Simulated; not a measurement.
# The substitutional impurity I_N in Li9S3N (Pm-3m) at charge +2, part 2 of 2

Wanted: the geometry of I_N at charge +2 in Li9S3N (Pm-3m), and the states that it brings. We take a cell of 104 host atoms with 1 N taken out and 1 I put in.

Plane-wave PAW DFT, PBEsol and LDA; relaxation and single points of a defect supercell at fixed charge in a uniform background.

So far: The structure; Geometry, PBEsol.

## (2) Geometry, PBEsol (continued)

Level of this step: plane-wave PAW DFT, PBEsol; relaxation of all atoms of a defect supercell at fixed charge in a uniform background.

Step by step:

```csv
step,energy less that of the first step (eV),largest force component (eV/Å)
1,0.0000,4.1025
2,-6.6983,1.8875
3,-9.4664,0.5182
4,-10.2558,0.0998
5,-10.2958,0.0379
6,-10.2986,0.0059
```

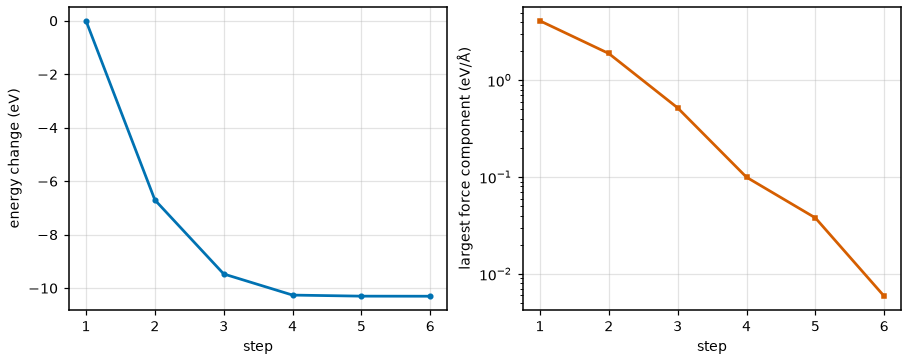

Energy and largest force along the relaxation.

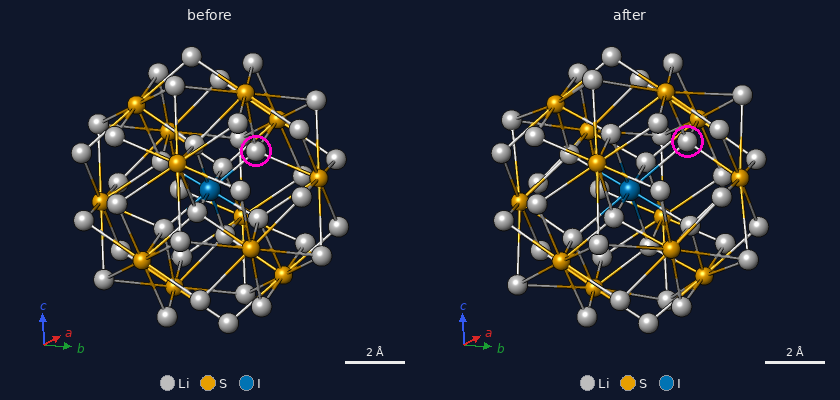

Before and after: the atoms that start within 5 Å of the centre. Li93, which moves most, is ringed if it is among them.

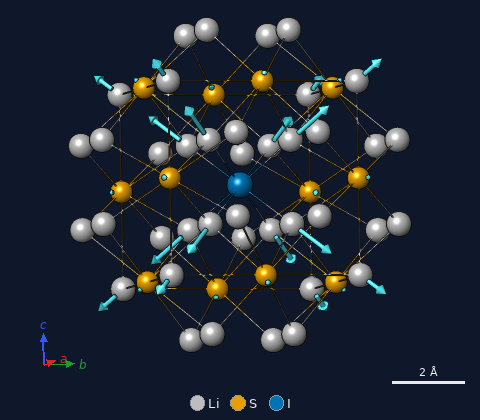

Displacements in the relaxation from the typed sites near the centre, exaggerated, the mean shift taken out; the longest in the cell stands for 0.51 Å.

The atoms that moved most (Å, from the sites as typed, ahead of the random displacement, the mean shift of all atoms taken out):

| atom | dx | dy | dz | length |
| --- | --- | --- | --- | --- |
| Li93 | 0.296 | 0.297 | 0.297 | 0.514 |
| Li3 | -0.297 | -0.296 | -0.297 | 0.514 |
| Li87 | 0.296 | 0.295 | -0.297 | 0.512 |
| Li19 | -0.294 | -0.296 | 0.297 | 0.512 |
| Li69 | 0.296 | -0.296 | 0.295 | 0.511 |
| Li27 | -0.294 | 0.297 | -0.295 | 0.511 |
| Li60 | 0.296 | -0.295 | -0.295 | 0.511 |
| Li44 | -0.297 | 0.294 | 0.294 | 0.511 |

The largest force component ends at 0.0059 eV/Å, within the tolerance of 0.02 eV/Å. The energy fell by 10.30 eV, counted from the randomly displaced start.

Neighbours of I104 at the end:

```
atom  distance (Å)
Li44         2.561
Li60         2.561
Li69         2.561
Li27         2.561
Li87         2.562
Li19         2.562
Li93         2.563
 Li3         2.563
```

## (3) Single point on the relaxed structure

Defect states can disperse in a cell of this size, so the energy is taken again at a 2×2×2 shifted mesh, on the relaxed structure. This run also reports how far each state near the gap is spread.

The sampling is now a 2×2×2 shifted mesh.

The input, qp2.point/input.yaml:

```yaml
crystal:
  checkpoint: "../qp2.relax.run"
  host: checkpoint
total_charge: 2
basis:
  ecutwfc: 420
  xc_grid: 2
hamiltonian:
  xc: pbesol
kpoints:
  mp_grid: { grid: [2, 2, 2], shift: [0.5, 0.5, 0.5] }
scf:
  occupations: { method: fermi_dirac, width: 0.01 }
  max_iter: 100
output:
  forces: true
  eigenvalues: true
  charged_corrections:
    epsilon: 4.54
    static_epsilon: 11.18
    defect_position: [0.5, 0.5, 0.5]
  eigenstates: { localisation: true }
  populations: true
checkpoint:
  read: "../qp2.relax.run"
  write: "../qp2.point.run"
  compress: false
  write_wavefunctions: false
  write_every: 100000
```

Launch:

```console
dft run input.yaml --threads 4 --pin off --max-ram 7536MiB --backend cpu --events-out ev --progress --plain --runs-dir out
```

Numbers of over 12 decimals in the logs are rounded to 6 here.

Log:

```text
[...]
crystal.checkpoint: the structure is that of <dir>, a `relax` run, at its step 6: its result, under pbesol at a charge of 2 e; 104 atoms read, 0 with a starting moment; crystal.structure_sha256 for this input is
[...]
Crystal: 104 atoms, lattice volume = 1298.402 Å³
Basis set: ecut = 420 eV, 25413 PW (Γ), exchange–correlation on 150×150×150 points (8 copies of the dense FFT grid, shifted against one another)
Bands: 309, of which v1, the nominal top of the filled ones, is band 205 counted from 1 (204 counted from 0)
Symmetry: 1 space group operations
[...]
k-points: 4 of 8 (time reversal used)
[...]
Stability of the state it starts from, as read at its close in the unpolarized treatment: not read negative (Ritz values of 1 − χ₀K, real part plus size of imaginary part, from 1.1 to 1.6, by its mixing steps under no symmetry)
[...]
iter 1 solved again at ethr=2.72e-7 eV; its pass at ethr=3.10e-3 eV (dr2=1.12e-3 eV) is discarded
[...]
SCF iter   6: F=-46055.619512 eV  HF=-46055.619512 eV  |F-HF|=1.75e-10  |Δ(HF+E_count)|=   3.46e-9  Δρ=1.85e-7  dr2=5.71e-10  ethr=1.08e-12  ⟨swp⟩=1.0  Hψ=2896  notcnv=0
SCF 1 converged in 6 iterations: F = -46055.619512 eV  dr2 = 5.71e-10
[...]
SCF converged after 6 iterations
Free energy (F): -46055.619512 eV
[...]
Internal energy: -46055.619512 eV  (E = F + TS)
E sigma→0 (E₀):  -46055.619512 eV
Fermi energy:    5.417822 eV
[...]
--- Forces (eV/Å), atoms counted from 1 ---
  atom   1  Li    -0.00097424    -0.00105197    -0.00233823
  atom   2  Li    -0.00160158    -0.00018801    -0.00273802
  atom   3  Li     0.00407827     0.00376545     0.00675292
  [... 15 atoms left out ...]
  atom  19  Li    -0.00131923    -0.00056660    -0.00565642
  [... 7 atoms left out ...]
  atom  27  Li    -0.00226835    -0.00295061    -0.00391217
  [... 16 atoms left out ...]
  atom  44  Li     0.00293654     0.00159626     0.00436092
  [... 15 atoms left out ...]
  atom  60  Li    -0.00244073    -0.00226295    -0.00414544
  [... 8 atoms left out ...]
  atom  69  Li     0.00165384     0.00230444     0.00357255
  [... 5 atoms left out ...]
  atom  75  S     -0.00026692     0.00047382    -0.00023610
  [... 11 atoms left out ...]
  atom  87  Li     0.00104510     0.00102809     0.00623974
  [... 5 atoms left out ...]
  atom  93  Li    -0.00419928    -0.00428020    -0.00625285
  [... 10 atoms left out ...]
  atom 104  I     -0.00033794     0.00000034    -0.00027716
  max |Σ_I F_I| component: 4.85e-6 eV/Å
--- Charged-cell corrections in eV (Makov–Payne, q = +2.000 e, ε = 4.540 of the electrons, 11.180 with the ions) ---
[...]
E_corr1          = +1.649786  (monopole, q²α_M/2εL)
  F Makov-Payne    = n/a  (the rows are of the electrons' constant alone; dft place-levels tells what screens the charge)
[...]
--- Band table (eV) ---
[...]
[... further k-points left out ...]
--- Löwdin populations: 104 sites ---
  site symbol       q [e]
     0     Li      2.3582
     1     Li      2.3558
     2     Li      2.3609
  [... 15 atoms left out ...]
    18     Li      2.3609
  [... 7 atoms left out ...]
    26     Li      2.3609
  [... 16 atoms left out ...]
    43     Li      2.3609
  [... 15 atoms left out ...]
    59     Li      2.3609
  [... 8 atoms left out ...]
    68     Li      2.3609
  [... 5 atoms left out ...]
    74      S      7.0830
  [... 11 atoms left out ...]
    86     Li      2.3609
  [... 5 atoms left out ...]
    92     Li      2.3609
  [... 10 atoms left out ...]
   103      I     17.4046
  spilling = 0.015037 (of n_electrons = 410.000000)
```

Wall time 97 s (4 threads of Intel Xeon Platinum 8223CL at 3.00GHz (Skylake/Cascade Lake), shared host); peak memory 5.5 GiB; 6.3 min of CPU time.

Under PBEsol at a 2×2×2 shifted mesh the largest force component on this structure is 0.01 eV/Å.

From eigenstates.tsv, first k-point; energies on the run's zero. The participation number counts the atoms that a state is spread over, of 104; bands count from 0.

| spin | band | energy (eV) | occupation | participation | largest share on | share |
| --- | --- | --- | --- | --- | --- | --- |
| both | 199 | 3.795 | 2.00 | 17.6 | N91 | 0.13 |
| both | 200 | 3.853 | 2.00 | 18.0 | N39 | 0.11 |
| both | 201 | 3.870 | 2.00 | 13.5 | N39 | 0.17 |
| both | 202 | 3.870 | 2.00 | 13.5 | N26 | 0.18 |
| both | 203 | 3.949 | 2.00 | 17.2 | N78 | 0.14 |
| both | 204 | 3.949 | 2.00 | 17.2 | N91 | 0.15 |
| both | 205 | 6.883 | 0.00 | 44.7 | Li20 | 0.04 |
| both | 206 | 6.898 | 0.00 | 87.2 | I104 | 0.02 |
| both | 207 | 6.898 | 0.00 | 87.3 | I104 | 0.02 |
| both | 208 | 7.673 | 0.00 | 48.6 | Li98 | 0.06 |
| both | 209 | 7.716 | 0.00 | 85.0 | Li20 | 0.03 |

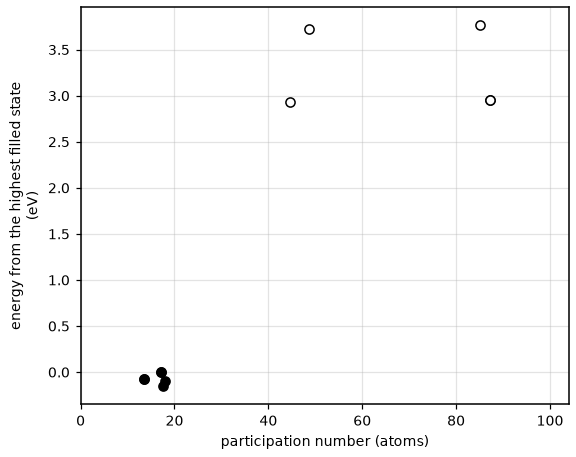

States next to the filling edge at the first k-point: energy against spread. Filled marks are occupied, open marks empty.

Under PBEsol at the first k-point of a 2×2×2 shifted mesh, the highest filled state is spread over 17 of 104 atoms, and the lowest empty one, 2.93 eV above it, is spread over 45 of 104 atoms.

Valence electrons by atom (Löwdin), nearest atoms first, with the excess over far atoms of the same element, which can also hold differences between inequivalent host sites (the log counts sites from 0):

```
atom  distance from the centre (Å)  electrons  excess
I104                          0.01     17.405       -
Li69                          2.56      2.361   0.005
Li60                          2.56      2.361   0.005
Li87                          2.56      2.361   0.005
Li93                          2.56      2.361   0.005
Li19                          2.56      2.361   0.005
Li44                          2.57      2.361   0.005
 Li3                          2.57      2.361   0.005
```

## (4) Levels and charges at this geometry, LDA

LDA on the same structure is run to see how far the result rests on the functional, though not on the errors that semilocal functionals share; the sampling changes too, to one point at (¼, ¼, ¼), so differences hold both changes. This run also reports how far each state near the gap is spread.

The sampling is now one point at (¼, ¼, ¼).

qp2.lda/input.yaml, as its differences from qp2.point/input.yaml of step 3:

```diff
@@ -8,5 +8,5 @@
 hamiltonian:
-  xc: pbesol
+  xc: lda
 kpoints:
-  mp_grid: { grid: [2, 2, 2], shift: [0.5, 0.5, 0.5] }
+  mp_grid: { grid: [1, 1, 1], shift: [0.25, 0.25, 0.25] }
 scf:
@@ -24,4 +24,3 @@
 checkpoint:
-  read: "../qp2.relax.run"
-  write: "../qp2.point.run"
+  write: "../qp2.lda.run"
   compress: false
```

Log:

```text
[...]
Crystal: 104 atoms, lattice volume = 1298.402 Å³
Basis set: ecut = 420 eV, 25413 PW (Γ), exchange–correlation on 150×150×150 points (8 copies of the dense FFT grid, shifted against one another)
Bands: 309, of which v1, the nominal top of the filled ones, is band 205 counted from 1 (204 counted from 0)
Symmetry: 1 space group operations
[...]
k-points: 1
[...]
SCF iter   1: F=—  HF=-45487.933869 eV  |F-HF|=—  |Δ(HF+E_count)|=         —  Δρ=5.18e-3  dr2=3.38e-1  ethr=1.77e-3  ⟨swp⟩=7.0  Hψ=1565  notcnv=0  defer=77
[...]
SCF iter   8: F=-45487.517450 eV  HF=-45487.517450 eV  |F-HF|=4.09e-9  |Δ(HF+E_count)|=   1.47e-8  Δρ=6.73e-7  dr2=8.15e-9  ethr=2.44e-11  ⟨swp⟩=19.0  Hψ=2258  notcnv=0
SCF 1 converged in 8 iterations: F = -45487.517450 eV  dr2 = 8.15e-9
[...]
SCF converged after 8 iterations
Free energy (F): -45487.517450 eV
[...]
atom  75  S     -0.01033470     0.01052862    -0.00022351
  [... 11 atoms left out ...]
  atom  87  Li    -0.00212871    -0.00206132    -0.00380541
  [... 5 atoms left out ...]
  atom  93  Li     0.00610793     0.00600351     0.00414415
[...]
atom 104  I     -0.00034065     0.00002272    -0.00027805
  max |Σ_I F_I| component: 1.08e-6 eV/Å
[...]
E_corr1          = +1.649786  (monopole, q²α_M/2εL)
[...]
--- Band table (eV) ---
[...]
--- Löwdin populations: 104 sites ---
  site symbol       q [e]
     0     Li      2.3582
     1     Li      2.3553
     2     Li      2.3599
[...]
18     Li      2.3608
[...]
26     Li      2.3608
[...]
43     Li      2.3608
[...]
59     Li      2.3608
[...]
68     Li      2.3608
  [... 5 atoms left out ...]
    74      S      7.0766
  [... 11 atoms left out ...]
    86     Li      2.3608
  [... 5 atoms left out ...]
    92     Li      2.3599
  [... 10 atoms left out ...]
   103      I     17.4040
  spilling = 0.015502 (of n_electrons = 410.000000)
[key lines of the parts left out:]
Fermi energy:    5.228461 eV
```

The job ended after 24 s (4 threads; peak memory 2.3 GiB).

Under LDA at one point at (¼, ¼, ¼) the largest force component on this structure is 0.03 eV/Å.

Under LDA at one point at (¼, ¼, ¼), the highest filled state is spread over 18 of 104 atoms, and the lowest empty one, 2.93 eV above it, is spread over 44 of 104 atoms.

From the caveats of place-levels on the PBEsol run of this state at a 2×2×2 shifted mesh, each cut to its opening words:

- charge +2: it parts from the run at its places by a charge that spreads by about 3.6 Å along one vector (1.9 Å or more is wide), by its potential at epsilon 4.54, taken [...]
- charge +2: its alignment with the host at atomic sites is doubtful: the mean over the far sites moves by +0.0925 eV from their farther parts to their nearer, more than [...]
- charge +2: its displacements don't fall off away from the defect: farther atoms stand 0.047 Å off the host's places

## (5) Results

* charge: +2
* total moment: none, the run has no spin polarisation
* energy gained in the first finished relaxation of this state as set up: 10.30 eV, from the randomly displaced start
* largest displacement from the ideal sites (PBEsol): 0.51 Å
* neighbours of I104 (PBEsol): Li 2.56, Li 2.56, Li 2.56, Li 2.56, Li 2.56, Li 2.56, Li 2.56, Li 2.56 Å
* move of I104 off its site: 0.00 Å
* highest filled state at the first k-point (PBEsol, 2×2×2 shifted mesh): spread over 17 of 104 atoms
* lowest empty state at the first k-point (PBEsol, 2×2×2 shifted mesh): 2.93 eV above it, spread over 45 of 104 atoms
* highest filled state at the first k-point (LDA, one point at (¼, ¼, ¼)): spread over 18 of 104 atoms
* lowest empty state at the first k-point (LDA, one point at (¼, ¼, ¼)): 2.93 eV above it, spread over 44 of 104 atoms

In words: At charge +2 the cell relaxes by 10.30 eV from its start (a figure that depends in part on that start) in its first finished relaxation; after the last one (PBEsol) atoms stand up to 0.51 Å from the ideal sites; at the first k-point (PBEsol, 2×2×2 shifted mesh) the highest filled state is spread over 17 of 104 atoms and the lowest empty one lies 2.93 eV above it. place-levels (PBEsol) holds charge +2 at 0 μB, and puts (+2/+1) at 2.37 eV above the valence top, with a gap of 2.37 eV. The energy fell by 10.299 eV from the randomly displaced start; against the sites as typed, Li93 ends farthest off, by 0.51 Å, once the mean shift is taken out. Against a neutral run at the same places, place-levels reads the difference in charge as wide (3.60 Å where it is widest against the cell, wide from 1.89 Å); the carrier so read can be that of either run. Keep in mind (PBEsol results): PBEsol makes the gap too small and tends to spread out bound carriers; spin–orbit coupling, which can matter with heavy atoms, is left out.

[Logs are printed without paths, hosts, clocks, repeated set-up lines and the standing remarks that a program may print on its own settings, such as how far it seeks lower states.]

[Hosts, paths, dates, database ids (printed as entryN), source tags and the programs' standing remarks are cut or masked in the printed files.]

[A defect's name tells the site on which it was built; relaxed atoms can leave that site.]

[For some hosts the program warned that the k-mesh of the response run may be too coarse for force constants and the static dielectric constant; such warnings are not shown here.]
